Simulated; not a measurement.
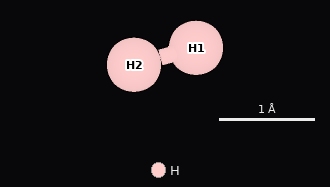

Figure 1. The starting structure (ball-and-stick view, seen at an oblique angle; atoms are numbered from 1 in the order of the input). Bond lengths as drawn: H–H 0.75 Å.

Geometry relaxation, with input and output: H$_{2}$

H$_{2}$, computed with RKS PBE0-D4/def2-TZVP.

Figures and captions count atoms from 1; the log counts them from 0 in places.

### The input
```yaml
crystal:
  periodic: [false, false, false]
  atoms:
    - {symbol: H, position_ang: [-0.206912, -1.881772, 2.157792]}
    - {symbol: H, position_ang: [0.089937, -1.214435, 2.317688]}
basis:
  gaussian: {orbitals: def2-TZVP}
hamiltonian: {xc: pbe0, dispersion: d4}
relax: {f_tol: 0.005, max_steps: 200}
```

Run as:
```bash
dft run in.yaml --threads 8 --pin off --events-out ev --progress --plain --max-ram 19148MiB
```

### The program's output
```
Functional definition: PBE0
  name "PBE0"
  cite "Adamo & Barone, J. Chem. Phys. 110, 6158 (1999) doi:10.1063/1.478522"
  cite "Perdew, Burke & Ernzerhof, Phys. Rev. Lett. 77, 3865 (1996) doi:10.1103/PhysRevLett.77.3865"
  parent pbe
  parameter a = 0.25
  parameter kappa = 0.804
  parameter beta = 0.06672455060314922
  exchange = (1 - a)*pbe_x(kappa = kappa, mu = beta*pi^2/3) + a*exact_x
  correlation = pbe_c(beta = beta)
88 factors; their error is unknown
mean field evaluation 1: about -31.7047 eV, gradient 5.0e0 eV
mean field evaluation 2: about -31.7888 eV, gradient 7.3e-1 eV
mean field evaluation 4: about -31.7886 eV, gradient 6.0e-2 eV
mean field evaluation 8: about -31.7886 eV, gradient 1.7e-5 eV
mean field -31.78860827 eV, -1.1682098068 hartree, gradient 1.7e-5 eV, S^2 0.000000; 0 other end points of the search recorded, 0 dependent functions left out
the calculation of the forces begins
reference -31.78862414 eV, -1.1682103902 hartree; 1, 1 occupied and 11, 11 virtual orbitals, 88 factors
relax step   1: F+E_penalty+E_count = -31.79021534 eV  Δ(F+E_penalty+E_count) = +0.000e0 eV  max|allowed force component| = 5.013e-2 eV/Å  Δτ_max = 0.0000 Å  (15 SCF iters, accepted)
these checks for a lower state are left out or cut short: starts, cluster_reference, orbital_swaps, neighbouring_geometries, increment
88 factors; their error is unknown
mean field evaluation 16: about -31.7887 eV, gradient 6.6e-6 eV
mean field -31.78865272 eV, -1.1682114404 hartree, gradient 6.6e-6 eV, S^2 0.000000; 0 other end points of the search recorded, 0 dependent functions left out
the calculation of the forces begins
reference -31.78866859 eV, -1.1682120234 hartree; 1, 1 occupied and 11, 11 virtual orbitals, 88 factors
relax step   2: F+E_penalty+E_count = -31.79025927 eV  Δ(F+E_penalty+E_count) = -4.393e-5 eV  max|allowed force component| = 1.170e-3 eV/Å  Δτ_max = 0.0008 Å  (14 SCF iters, accepted)
88 factors; their error is unknown
mean field -31.78865272 eV, -1.1682114404 hartree, gradient 6.6e-6 eV, S^2 0.000000; 1 other end points of the search recorded, 0 dependent functions left out
the calculation of the forces begins
reference -31.78866859 eV, -1.1682120234 hartree; 1, 1 occupied and 11, 11 virtual orbitals, 88 factors
Total energy: -31.79027514 eV, -1.1682710631 hartree
Atom 0 at    -0.206609    -1.881091     2.157955 Å, force     0.000520     0.001170     0.000280 eV/Å
Atom 1 at     0.089634    -1.215116     2.317525 Å, force    -0.000520    -0.001170    -0.000280 eV/Å
Dipole moment:    -0.000000    -0.000000    -0.000000 e Å
```

### Trajectory as extended XYZ (Å, eV, eV/Å), 2 frames, from step=1 to step=2
```
2
Properties=species:S:1:pos:R:3:forces:R:3 step=1 energy=-31.79021
H    -0.2069   -1.8818    2.1578    0.0223   0.0501   0.0120
H     0.0899   -1.2144    2.3177   -0.0223  -0.0501  -0.0120
2
Properties=species:S:1:pos:R:3:forces:R:3 step=2 energy=-31.79026
H    -0.2066   -1.8811    2.1580    0.0005   0.0012   0.0003
H     0.0896   -1.2151    2.3175   -0.0005  -0.0012  -0.0003
```

### Summary

```csv
quantity,value
outcome,converged
total energy,−31.7903 eV
mean-field energy,−31.7887 eV
dispersion energy,−0.0016 eV
SCF solution under orbital rotations,stable
largest force (length of the vector) at the end,0.001 eV/Å
dipole moment,0.00 D
hardware,"8 threads of Arm Neoverse V1, 23 GiB of memory available, shared host"
peak memory,0.51 GiB
```

The PBE0-D4/def2-TZVP relaxation behind this (2 atoms in its input) took 0.15 s (wall time) on 8 threads of Arm Neoverse V1. The machine was shared, and the program was a development build.
